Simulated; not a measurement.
**Run report: C, field-gradient calculation**

The run: field-gradient calculation of C (4 atoms in the cell). Method and program: DFT, PBE, PAW with the program's default frozen-core files, scalar-relativistic, no spin polarisation.

The structure derives from an entry of the Crystallography Open Database. It belongs to a series of runs on one base structure; here: equal xy, yz and zx shear strains of +3 %, PAW files. Figures and captions count atoms from 1; the log counts them from 0 in places.

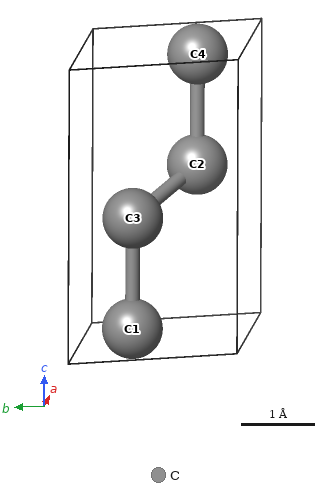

Figure 1. The structure as given in the input (ball-and-stick view of the cell of the calculation, seen at an oblique angle; atoms are numbered from 1 in the order of the input). Near neighbours in the crystal (not all of them lie inside the picture): C has 4 C at 1.52 to 1.58 Å.

Summary:

- outcome: converged
- space group (tolerance 0.01 Å): P-1 (2)
- electrons treated: 16
- free energy: −1003.0160 eV
- Fermi energy: 15.377 eV
- gap on the k-point mesh: 3.40 eV
- pressure: 3.96 GPa
- field gradient V_zz (10²¹ V/m²): C 0.48, C 0.28, C 0.28, C 0.48
- largest force (length of the vector): 0.184 eV/Å
- hardware: 1 thread of Intel Xeon (Granite Rapids), 64 GiB of memory available, shared host
- wall time: 11 s
- peak memory: 0.63 GiB

Input file:
```yaml
crystal:
  lattice:
    - [2.5220988435, 0.0378314826, 0.0378314826]
    - [-1.2282863967, 2.165285928, 0.0138472837]
    - [0.061779, 0.061779, 4.1186]
  atoms:
    - { symbol: C, position: [0.3333333333, 0.6666666667, 0.0625] }
    - { symbol: C, position: [0.6666666667, 0.3333333333, 0.5625] }
    - { symbol: C, position: [0.3333333333, 0.6666666667, 0.4375] }
    - { symbol: C, position: [0.6666666667, 0.3333333333, 0.9375] }
kpoints:
  mp_grid: { grid: [16, 16, 9] }
scf:
  occupations: { method: fermi_dirac, width: 0.05 }
hamiltonian:
  xc: pbe
  pseudopotentials: { kind: paw }
output:
  forces: true
  stress: true
  eigenvalues: true
  efg: { contact_densities: true }
  write_density: true
  write_potential: true
  elf: true
  volumetric_format: npy
```

Launch command:
```bash
dft run input.yaml --threads 1 --pin off --max-ram 4096MiB --backend cpu --events-out ev --progress --plain --runs-dir out
```

Log:
```
Engine: dft, x86_64-unknown-linux-gnu
Pseudopotentials: kind: paw
Pseudopotential: C, paw, valence charge 4, recommended cutoff 420 eV (normal), C.paw
Functional definition: PBE
  parameter kappa = 0.804
  parameter beta = 0.06672455060314922
  exchange = pbe_x(kappa = kappa, mu = beta*pi^2/3)
  correlation = pbe_c(beta = beta)
Crystal: 4 atoms, lattice volume = 22.673 Å³
Basis set: ecut = 420 eV, 431 PW (Γ), exchange–correlation on 36×36×60 points (8 copies of the dense FFT grid, shifted against one another)
Bands: 12, of which v1, the nominal top of the filled ones, is band 8 counted from 1 (7 counted from 0)
Symmetry: 2 space group operations
Space group: P-1 (ITA 2), of the structure as read, at distance tolerance 2.8e-5 Å
k-points: 1154 of 2304
Non-local potential: C, projectors of the file, l = 0: 2, l = 1: 2, l = 2: 1
PAW form: soft (Blöchl's): semilocal exchange-correlation on the pseudo side does not see the compensation charge
PAW one-centre angular grid: C, 110 points (default); XC on 64 Gauss nodes
Initial density: superposition of atomic densities (neutral atoms: chi_scale 0, normalization atom), corrected by the library's trained network
Initial wavefunctions: pseudopotential atomic-orbital guess
Functional: x = pbe(κ = 0.804, μ = 0.2195149727645171), c = pbe(β = 0.06672455060314922)
SCF iter   1: F=—  HF=-1003.016255 eV  |F-HF|=—  |Δ(HF+E_count)|=         —  Δρ=3.82e-3  dr2=1.61e-3  ethr=1.77e-3  ⟨swp⟩=5.8  Hψ=81996  notcnv=0
preconditioner: auto → none  [insulator: Δε(μ)=3.402 eV  Ē_g=16.911 eV  σ=0.050 eV  W_gap=1.00  n_scr=2 (ndim 8)  ℏωp=31.2 eV  f_vac=0.000  D(μ)=0.00/eV (n_scr^D=0)  ε∞_Penn≈4.4]
SCF iter   2: F=—  HF=-1003.015905 eV  |F-HF|=—  |Δ(HF+E_count)|=   3.49e-4  Δρ=1.69e-3  dr2=2.45e-4  ethr=1.00e-5  ⟨swp⟩=2.0  Hψ=29447  notcnv=0
SCF iter   3: F=—  HF=-1003.015983 eV  |F-HF|=—  |Δ(HF+E_count)|=   7.73e-5  Δρ=2.64e-4  dr2=5.59e-6  ethr=1.53e-6  ⟨swp⟩=2.6  Hψ=23316  notcnv=0
SCF iter   4: F=—  HF=-1003.015983 eV  |F-HF|=—  |Δ(HF+E_count)|=   3.23e-7  Δρ=8.17e-5  dr2=1.94e-6  ethr=3.50e-8  ⟨swp⟩=2.3  Hψ=21511  notcnv=0
iter 5 did not close the SCF: its close was put off for the readings that it lacked (scf_convergence_deferred on its scf_iter line)
SCF iter   5: F=-1003.015982 eV  HF=-1003.015982 eV  |F-HF|=1.24e-9  |Δ(HF+E_count)|=   5.16e-7  Δρ=7.82e-6  dr2=7.70e-9  ethr=1.21e-8  ⟨swp⟩=2.0  Hψ=19674  notcnv=0
SCF iter   6: F=-1003.015982 eV  HF=-1003.015982 eV  |F-HF|=9.06e-10  |Δ(HF+E_count)|=   4.70e-9  Δρ=3.12e-6  dr2=8.14e-10  ethr=4.81e-11  ⟨swp⟩=5.2  Hψ=73085  notcnv=0
SCF 1 converged in 6 iterations: F = -1003.015982 eV  dr2 = 8.14e-10
  greatest PAW one-centre occupation: 0.645 electrons in one spin orbital (limit 2), on the C atom at site 3 (counted from 0), in its partial waves of l = 0
```

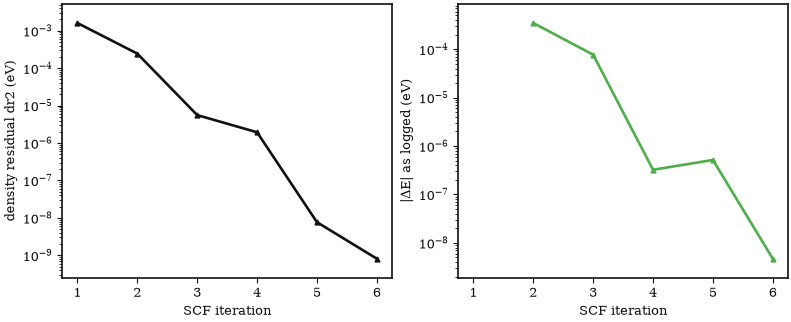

Figure 2. Convergence of the self-consistent field: density residual dr2 and size of the energy change against the SCF iteration. The residual falls at every step.

```
SCF converged after 6 iterations
Free energy (F): -1003.015982 eV
Harris-Foulkes:  -1003.015982 eV  (|F-HF|=9.06e-10)
Internal energy: -1003.015982 eV  (E = F + TS)
E sigma→0 (E₀):  -1003.015982 eV
Fermi energy:    15.376640 eV
--- Per-component energies (eV) ---
  E_band       = 69.682812
  E_kinetic    = 369.360372
  E_local      = -246.803004  (includes V_loc(G=0)·N_el)
  E_nonlocal   = 106.777359
  E_hartree    = 54.512065
  E_xc         = -194.948436
  E_vxc        = -242.028236  (∫ρ·V_xc dr)
  E_paw        = -396.886871  (= ΣΔE_a)
  E_vpaw       = -26.647723  (= ΣTr[D̂ρ^β])
  E_aug_tail   = 0.000034  (compensation charges beyond the density's cutoff)
  E_ewald      = -695.027501
  E_smearing   = -0.000000  (= −TS)
  E_closure    = 0.000000  (closes the sum)
  Σ components = -1003.015982   (vs F -1003.015982, Δ=0.00e0)
--- Forces (eV/Å), atoms counted from 1 ---
  atom   1  C     -0.14473706    -0.06337377     0.09405661
  atom   2  C     -0.02647652    -0.10289214     0.04158067
  atom   3  C      0.02647652     0.10289214    -0.04158067
  atom   4  C      0.14473706     0.06337377    -0.09405661
  max |Σ_I F_I| component: 0.00e0 eV/Å
--- Stress (GPa, compression-positive) ---
       -4.279045     -16.307014     -14.023937
      -16.307014      -4.078539     -14.008217
      -14.023938     -14.008217      20.223925
  P = ⅓ Tr σ = 3.9554 GPa (39.554 kbar)
--- PAW observables at the nuclei: V_zz in 10²¹ V/m², potentials from the cell's mean, atoms counted from 1 ---
  atom   1  C  V_zz =    +0.482365   η = 0.5059   by run symmetry: allowed
            electrostatic potential = -419.219607 V   contact ρ = 866.382126 e/Å³
  atom   2  C  V_zz =    +0.279691   η = 0.4823   by run symmetry: allowed
            electrostatic potential = -419.213765 V   contact ρ = 866.372850 e/Å³
  atom   3  C  V_zz =    +0.279691   η = 0.4823   by run symmetry: allowed
            electrostatic potential = -419.213765 V   contact ρ = 866.372850 e/Å³
  atom   4  C  V_zz =    +0.482365   η = 0.5059   by run symmetry: allowed
            electrostatic potential = -419.219607 V   contact ρ = 866.382126 e/Å³
--- Band table (eV; the first three rows and the last of 1154) ---
  k-point 0: bands = ["-8.1849", "-2.3278", "-0.0893", "10.2222", "10.4214", "13.0711", "13.6718", "13.7064", "18.0463", "18.5794", "19.4589", "21.3694"]
  k-point 1: bands = ["-8.0990", "-3.0033", "0.7296", "10.2881", "10.4873", "12.6177", "13.4390", "13.5443", "18.2168", "18.7501", "19.6893", "21.3678"]
  k-point 2: bands = ["-7.8417", "-4.1031", "2.2557", "10.4762", "10.6750", "11.3677", "12.9706", "13.1337", "18.6646", "19.2005", "20.1507", "21.3569"]
  k-point 1153: bands = ["-1.5606", "-0.9335", "0.3320", "0.9612", "7.8779", "8.4361", "8.6099", "9.2386", "18.5429", "19.1373", "20.2516", "21.1351"]
```

File rho_z.tsv:
```
# z_ang	rho[e/angstrom^3]
# format = dft-planar-average/11
# lattice	2.522098843	0.037831483	0.037831483
# lattice	-1.228286397	2.165285928	0.013847284
# lattice	0.061779000	0.061779000	4.118600000
# sites	4
# site	6	0.025703204	1.459995634	0.279254517
# site	6	1.306721118	0.781733652	2.346549250
# site	6	0.048870329	1.483162759	1.823729517
# site	6	1.329888243	0.804900777	3.891024250
0.000000	1.100923e0
0.137318	1.050724e0
0.274635	9.240230e-1
0.411953	7.723083e-1
0.549270	6.341743e-1
0.686588	5.220862e-1
0.823905	4.409268e-1
0.961223	3.978029e-1
1.098540	3.978447e-1
1.235858	4.410476e-1
1.373176	5.222643e-1
1.510493	6.343537e-1
1.647811	7.723965e-1
1.785128	9.239428e-1
1.922446	1.050485e0
2.059763	1.100621e0
2.197081	1.050485e0
2.334398	9.239428e-1
2.471716	7.723965e-1
2.609034	6.343537e-1
2.746351	5.222643e-1
2.883669	4.410476e-1
3.020986	3.978447e-1
3.158304	3.978029e-1
3.295621	4.409268e-1
3.432939	5.220862e-1
3.570256	6.341743e-1
3.707574	7.723083e-1
3.844891	9.240230e-1
3.982209	1.050724e0
```

File v_z.tsv:
```
# z_ang	v_es[eV]	v_tot[eV]
# format = dft-planar-average/11
# xc	pbe
# density_cutoff_ev	1680
# datasets	C=:simpson_from_first_knot:soft
# lattice	2.522098843	0.037831483	0.037831483
# lattice	-1.228286397	2.165285928	0.013847284
# lattice	0.061779000	0.061779000	4.118600000
# sites	4
# site	6	0.025703204	1.459995634	0.279254517
# site	6	1.306721118	0.781733652	2.346549250
# site	6	0.048870329	1.483162759	1.823729517
# site	6	1.329888243	0.804900777	3.891024250
0.000000	-7.216964e0	-2.303036e1
0.137318	-6.456655e0	-2.206159e1
0.274635	-4.185875e0	-1.920874e1
0.411953	-8.968580e-1	-1.496322e1
0.549270	2.865295e0	-1.010482e1
0.686588	6.736306e0	-5.187284e0
0.823905	9.945549e0	-1.098020e0
0.961223	1.159615e1	9.179128e-1
1.098540	1.159638e1	9.184215e-1
1.235858	9.946076e0	-1.099580e0
1.373176	6.736732e0	-5.190204e0
1.510493	2.865029e0	-1.010793e1
1.647811	-8.984001e-1	-1.496738e1
1.785128	-4.188971e0	-1.921355e1
1.922446	-6.461034e0	-2.206748e1
2.059763	-7.221839e0	-2.303631e1
2.197081	-6.461034e0	-2.206748e1
2.334398	-4.188971e0	-1.921355e1
2.471716	-8.984001e-1	-1.496738e1
2.609034	2.865029e0	-1.010793e1
2.746351	6.736732e0	-5.190204e0
2.883669	9.946076e0	-1.099580e0
3.020986	1.159638e1	9.184215e-1
3.158304	1.159615e1	9.179128e-1
3.295621	9.945549e0	-1.098020e0
3.432939	6.736306e0	-5.187284e0
3.570256	2.865295e0	-1.010482e1
3.707574	-8.968580e-1	-1.496322e1
3.844891	-4.185875e0	-1.920874e1
3.982209	-6.456655e0	-2.206159e1
```

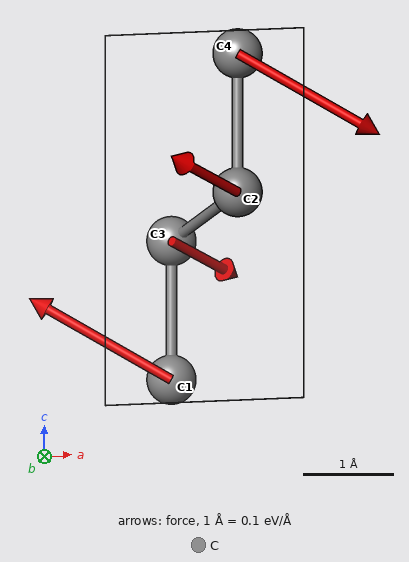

Figure 3. Forces on the atoms as red arrows (ball-and-stick view of the cell of the calculation, along the b axis; atoms are numbered from 1 in the order of the input). The largest act on C1, C4 (0.18 eV/Å); C2, C3 (0.11 eV/Å). The geometry is not a stationary point of this energy.

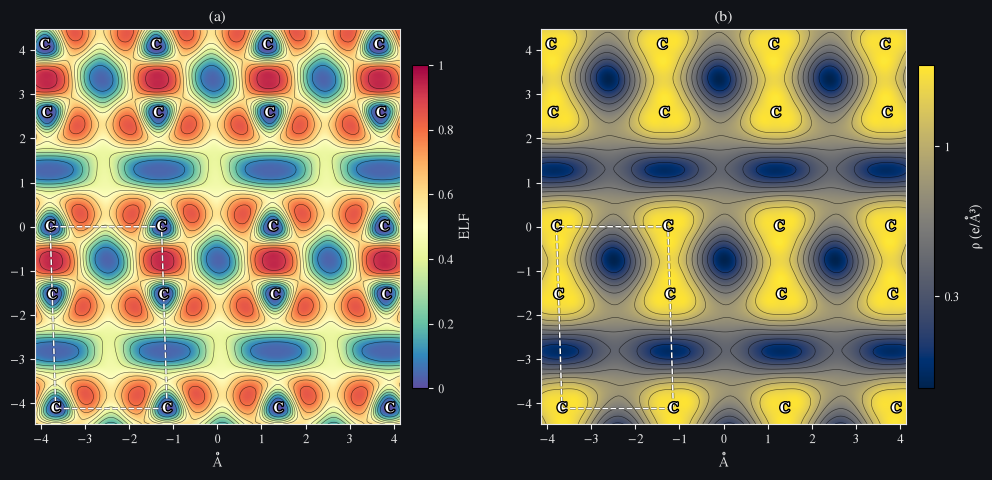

Figure 4. (a) electron localisation function; (b) valence electron density on the (100) plane of the conventional cell. Atoms in the plane: C. Away from the nuclei the density in this plane falls to 0.14 e/Å³ at its lowest. In a PAW calculation such maps are meaningful between the atoms, not at the nuclei.

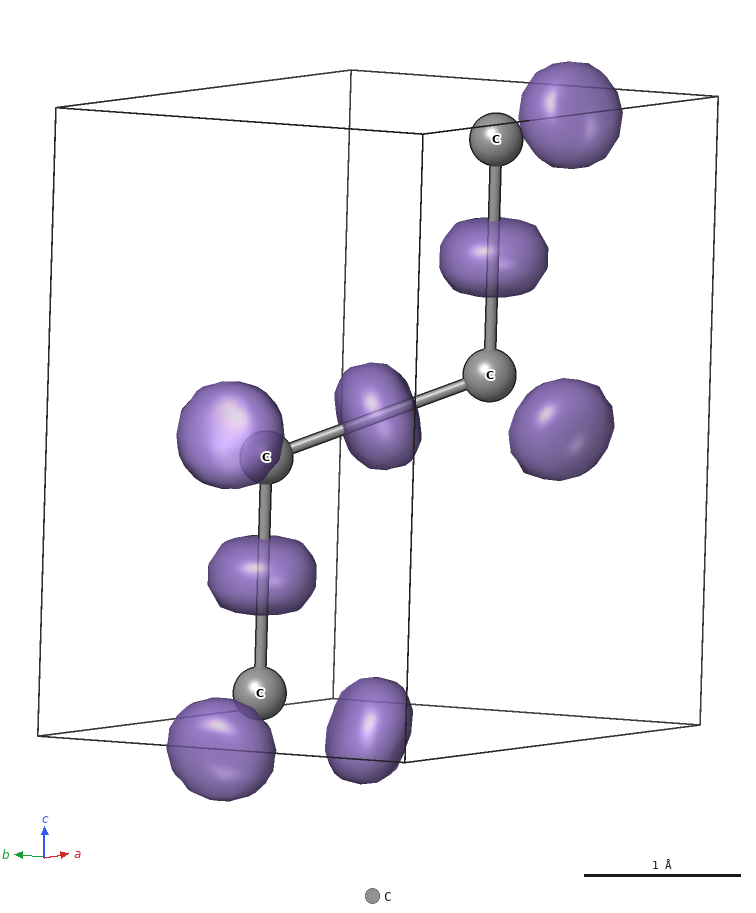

Figure 5. Isosurface of the electron localisation function at 0.85 (purple), seen at an oblique angle. Core shells and regions of very low density are left out. Sticks mark near contacts. The outline is the cell set on symmetry axes. The ELF exceeds this value in eight regions between bonded C–C atoms (shared pairs), counted in one cell of 4 atoms.  Values along the shortest contacts: C–C (1.52 Å): the ELF peaks at about 0.95 between the atoms (localised, shared-pair bonding). C–C (1.58 Å): the ELF peaks at about 0.95 between the atoms (a covalent bond).
